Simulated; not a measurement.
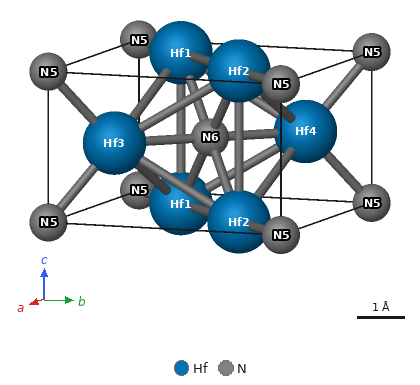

The structure as given in the input (ball-and-stick view of the cell of the calculation, seen slightly off an axis; atoms are numbered from 1 in the order of the input). An atom can appear more than once, as a periodic image.

**Single-point calculation, with input and output: Hf2N**

- system: Hf2N (P4₂/mnm, 6 atoms in the cell)
- method: DFT PBEsol, scalar-relativistic, plane waves, PAW, no spin polarisation

The structure derives from a Materials Project entry. It belongs to a series of runs on one base structure; here: functional: PBEsol. Figures and captions count atoms from 1; the log counts them from 0 in places.

### The input
```yaml
crystal:
  lattice:
    - [5.31312402, 0.0, 0.0]
    - [0.0, 5.31312402, 0.0]
    - [0.0, 0.0, 3.24209839]
  atoms:
    - { symbol: Hf, position: [0.29553637, 0.29553637, 0.0] }
    - { symbol: Hf, position: [0.70446363, 0.70446363, 0.0] }
    - { symbol: Hf, position: [0.79553637, 0.20446363, 0.5] }
    - { symbol: Hf, position: [0.20446363, 0.79553637, 0.5] }
    - { symbol: "N", position: [0.0, 0.0, 0.0] }
    - { symbol: "N", position: [0.5, 0.5, 0.5] }
basis:
  ecutwfc: 420
kpoints:
  mp_grid: { grid: [8, 8, 12] }
hamiltonian:
  xc: pbesol
scf:
  occupations: { method: gaussian, width: 0.1 }
output:
  forces: true
  stress: true
  eigenvalues: true
```

Hardware: 1 thread of Arm Neoverse V2, 24 GiB of memory available, shared host.

Launch command:
```bash
dft run input.yaml --threads 1 --pin off --max-ram 2560MiB --backend cpu --events-out ev --progress --plain --runs-dir out
```

### What the program printed
```
Engine: dft, aarch64-unknown-linux-gnu
Pseudopotentials: kind: paw
Pseudopotential: Hf, paw, valence charge 26, recommended cutoff 420 eV (normal), Hf.paw
Pseudopotential: N, paw, valence charge 5, recommended cutoff 420 eV (normal), N.paw
Functional definition: PBEsol
  exchange = pbesol_x
  correlation = pbesol_c
Crystal: 6 atoms, lattice volume = 91.522 Å³
Basis set: ecut = 420 eV, 1811 PW (Γ), exchange–correlation on 72×72×48 points (8 copies of the dense FFT grid, shifted against one another)
Bands: 69, of which v1, the nominal top of the filled ones, is band 57 counted from 1 (56 counted from 0)
Symmetry: 16 space group operations
Space group: P42/mnm (ITA 136), of the structure as read, at distance tolerance 4.5e-5 Å
k-points: 105 of 768
Non-local potential: Hf, projectors of the file, l = 0: 3, l = 1: 2, l = 2: 2, l = 3: 3
Non-local potential: N, projectors of the file, l = 0: 2, l = 1: 2, l = 2: 1
PAW form: soft (Blöchl's): semilocal exchange-correlation on the pseudo side does not see the compensation charge
PAW frozen core: Hf, regenerated for the run's functional, and the local potential with it (the file was generated under x = pbe(κ = 0.804, μ = 0.2195149727645171), c = pbe(β = 0.06672455060314922))
PAW frozen core: N, regenerated for the run's functional, and the local potential with it (the file was generated under x = pbe(κ = 0.804, μ = 0.2195149727645171), c = pbe(β = 0.06672455060314922))
PAW one-centre angular grid: Hf, 590 points (default); XC on 64 Gauss nodes
PAW one-centre angular grid: N, 110 points (default); XC on 64 Gauss nodes
Initial density: superposition of atomic densities (neutral atoms: chi_scale 0, normalization atom), corrected by the library's trained network
Initial wavefunctions: pseudopotential atomic-orbital guess
Functional: x = pbesol(κ = 0.804, μ = 0.12345679012345678), c = pbesol(β = 0.046)
SCF iter   1: F=—  HF=-63157.093348 eV  |F-HF|=—  |Δ(HF+E_count)|=         —  Δρ=6.48e-3  dr2=1.86e-2  ethr=1.77e-3  ⟨swp⟩=4.5  Hψ=21007  notcnv=0  defer=142
preconditioner: auto → Kerker (q_TF=auto, 2.830 Å⁻¹)  [metal: Δε(μ)=0.004 eV  Ē_g=17.814 eV  σ=0.100 eV  W_gap=0.02  n_scr=38 (ndim 8)  ℏωp=40.0 eV  f_vac=0.000  D(μ)=2.56/eV (n_scr^D=10)]
SCF iter   2: F=—  HF=-63157.092222 eV  |F-HF|=—  |Δ(HF+E_count)|=   1.13e-3  Δρ=4.01e-3  dr2=7.69e-3  ethr=1.63e-5  ⟨swp⟩=2.0  Hψ=10659  notcnv=0  defer=205
SCF iter   3: F=—  HF=-63157.092017 eV  |F-HF|=—  |Δ(HF+E_count)|=   2.05e-4  Δρ=8.18e-4  dr2=5.14e-4  ethr=6.75e-6  ⟨swp⟩=2.4  Hψ=11655  notcnv=0  defer=205
SCF iter   4: F=—  HF=-63157.091605 eV  |F-HF|=—  |Δ(HF+E_count)|=   4.12e-4  Δρ=3.70e-4  dr2=9.14e-5  ethr=4.51e-7  ⟨swp⟩=2.0  Hψ=12719  notcnv=0  defer=205
SCF iter   5: F=—  HF=-63157.091572 eV  |F-HF|=—  |Δ(HF+E_count)|=   3.30e-5  Δρ=1.51e-4  dr2=1.60e-5  ethr=8.01e-8  ⟨swp⟩=2.1  Hψ=11313  notcnv=0  defer=205
SCF iter   6: F=—  HF=-63157.091570 eV  |F-HF|=—  |Δ(HF+E_count)|=   1.94e-6  Δρ=3.19e-5  dr2=1.34e-6  ethr=1.40e-8  ⟨swp⟩=2.0  Hψ=8158  notcnv=0  defer=205
SCF iter   7: F=—  HF=-63157.091570 eV  |F-HF|=—  |Δ(HF+E_count)|=   2.55e-7  Δρ=1.01e-5  dr2=1.31e-7  ethr=1.17e-9  ⟨swp⟩=2.1  Hψ=11272  notcnv=0  defer=205
SCF iter   8: F=-63157.091570 eV  HF=-63157.091570 eV  |F-HF|=1.45e-8  |Δ(HF+E_count)|=   4.95e-8  Δρ=3.73e-6  dr2=1.83e-8  ethr=8.77e-11  ⟨swp⟩=9.4  Hψ=32010  notcnv=0
SCF 1 converged in 8 iterations: F = -63157.091570 eV  dr2 = 1.83e-8
  greatest PAW one-centre occupation: 0.998 electrons in one spin orbital (limit 2), on the Hf atom at site 3 (counted from 0), in its partial waves of l = 3
```

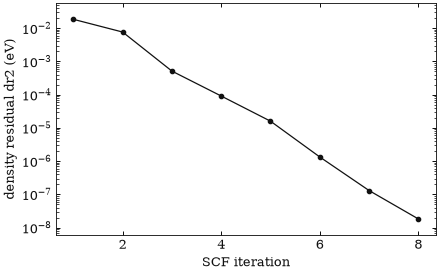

Convergence of the self-consistent field: density residual dr2 against the SCF iteration. The residual falls at every step.

```
SCF converged after 8 iterations
Free energy (F): -63157.091570 eV
Harris-Foulkes:  -63157.091570 eV  (|F-HF|=1.45e-8)
Internal energy: -63157.078736 eV  (E = F + TS)
E sigma→0 (E₀):  -63157.085153 eV
Entropy (-TS):   -0.012834 eV (-2.139 meV/atom)
Fermi energy:    20.942765 eV
--- Per-component energies (eV) ---
  E_band       = 380.099693
  E_kinetic    = 1960.939049
  E_local      = -19976.253814  (includes V_loc(G=0)·N_el)
  E_nonlocal   = -4862.935349
  E_hartree    = 9418.328616
  E_xc         = -1312.309003
  E_vxc        = -1219.493534  (∫ρ·V_xc dr)
  E_paw        = -27473.521480  (= ΣΔE_a)
  E_vpaw       = 5641.184694  (= ΣTr[D̂ρ^β])
  E_aug_tail   = 0.000184  (compensation charges beyond the density's cutoff)
  E_ewald      = -20916.387504
  E_core_change = 5.060564  (= ΣΔE_core)
  E_smearing   = -0.012834  (= −TS)
  E_closure    = 0.000000  (closes the sum)
  Σ components = -63157.091570   (vs F -63157.091570, Δ=0.00e0)
--- Forces (eV/Å), atoms counted from 1 ---
  atom   1  Hf     0.00304713     0.00304713    -0.00000000
  atom   2  Hf    -0.00304713    -0.00304713     0.00000000
  atom   3  Hf     0.00304713    -0.00304713     0.00000000
  atom   4  Hf    -0.00304713     0.00304713    -0.00000000
  atom   5  N     -0.00000000     0.00000000     0.00000000
  atom   6  N     -0.00000000     0.00000000     0.00000000
  max |Σ_I F_I| component: 1.39e-17 eV/Å
--- Stress (GPa, compression-positive) ---
       -2.124428      -0.000000      -0.000000
       -0.000000      -2.124428      -0.000000
       -0.000000      -0.000000      -2.574085
  P = ⅓ Tr σ = -2.2743 GPa (-22.743 kbar)
--- Band table (eV; the first three rows and the last of 105) ---
  k-point 0: bands = ["-40.7272", "-40.6620", "-40.6620", "-40.6336", "-10.2153", "-9.7195", "-9.6563", "-9.6563", "-9.4329", "-9.2824", "-9.1960", "-9.1960", "-9.0733", "-9.0733", "-9.0706", "-9.0375", "4.7638", "6.5437", "9.3124", "9.3182", "9.3182", "9.3351", "9.3474", "9.3584", "9.3584", "9.3601", "9.3601", "9.3628", "9.3682", "9.3690", "9.3721", "9.3724", "9.3724", "9.3864", "9.3884", "9.3884", "9.3985", "9.3993", "9.3993", "9.4011", "9.4082", "9.4250", "9.4251", "9.4360", "9.4360", "9.4693", "14.1627", "14.1627", "15.4013", "16.1636", "16.4286", "16.4286", "17.4694", "18.7976", "20.8065", "21.7243", "21.9532", "22.0605", "22.0605", "22.4930", "22.6821", "22.6821", "23.6682", "24.0216", "24.1871", "24.1871", "27.0459", "27.0459", "27.5701"]
  k-point 1: bands = ["-40.7246", "-40.6609", "-40.6609", "-40.6341", "-10.1978", "-9.7060", "-9.6440", "-9.6440", "-9.4533", "-9.2944", "-9.2242", "-9.2242", "-9.1070", "-9.0791", "-9.0791", "-9.0469", "4.8213", "6.5343", "9.3154", "9.3214", "9.3214", "9.3377", "9.3466", "9.3535", "9.3535", "9.3603", "9.3603", "9.3646", "9.3649", "9.3670", "9.3737", "9.3766", "9.3766", "9.3868", "9.3868", "9.3893", "9.3969", "9.4010", "9.4010", "9.4018", "9.4109", "9.4234", "9.4244", "9.4333", "9.4333", "9.4665", "14.2869", "14.2869", "15.1665", "16.4328", "16.4328", "16.4370", "17.3220", "18.9261", "20.7122", "21.4423", "21.4423", "21.4817", "22.1187", "22.6779", "23.2369", "23.2369", "23.7975", "24.1350", "24.1350", "24.2484", "27.1349", "27.1349", "27.2808"]
  k-point 2: bands = ["-40.7169", "-40.6579", "-40.6579", "-40.6358", "-10.1477", "-9.6666", "-9.6084", "-9.6084", "-9.5064", "-9.3343", "-9.2989", "-9.2989", "-9.2027", "-9.0988", "-9.0988", "-9.0751", "4.9802", "6.4998", "9.3239", "9.3303", "9.3303", "9.3449", "9.3449", "9.3450", "9.3456", "9.3589", "9.3621", "9.3621", "9.3624", "9.3701", "9.3786", "9.3786", "9.3787", "9.3874", "9.3874", "9.3915", "9.3921", "9.4033", "9.4038", "9.4038", "9.4083", "9.4222", "9.4266", "9.4266", "9.4303", "9.4580", "14.6260", "14.6260", "14.8131", "16.4390", "16.4390", "16.9431", "16.9435", "19.2655", "20.4681", "20.6743", "20.6743", "21.0391", "22.4021", "23.1964", "23.8543", "23.8543", "23.9879", "23.9879", "24.0579", "24.8990", "26.8422", "27.2685", "27.2685"]
  k-point 104: bands = ["-40.6627", "-40.6627", "-40.6472", "-40.6472", "-10.0481", "-10.0481", "-9.8096", "-9.8096", "-9.3248", "-9.3248", "-9.2915", "-9.2915", "-9.2860", "-9.2860", "-9.1505", "-9.1505", "5.8603", "5.8603", "9.3407", "9.3407", "9.3592", "9.3592", "9.3598", "9.3598", "9.3618", "9.3618", "9.3639", "9.3639", "9.3643", "9.3643", "9.3776", "9.3776", "9.3879", "9.3879", "9.3884", "9.3884", "9.3938", "9.3938", "9.4037", "9.4037", "9.4063", "9.4063", "9.4081", "9.4081", "9.4410", "9.4410", "15.1976", "15.1976", "15.5041", "15.5041", "16.0169", "16.0169", "19.2474", "19.2474", "20.0819", "20.0819", "20.3593", "20.3593", "22.2151", "22.2151", "23.8397", "23.8397", "25.5217", "25.5217", "26.6237", "26.6237", "27.1944", "27.1944", "27.6870"]
```

### Results in brief

| quantity | value |
| --- | --- |
| outcome | converged |
| space group (tolerance 0.01 Å) | P4₂/mnm (136) |
| electrons treated | 114 |
| free energy | −63157.0916 eV |
| Fermi energy | 20.943 eV |
| gap on the k-point mesh | none (metallic) |
| pressure | −2.27 GPa |
| largest force (length of the vector) | 0.004 eV/Å |
| wall time | 36 s |
| peak memory | 0.69 GiB |

### Notes

Spin–orbit coupling is left out, which matters for Hf.
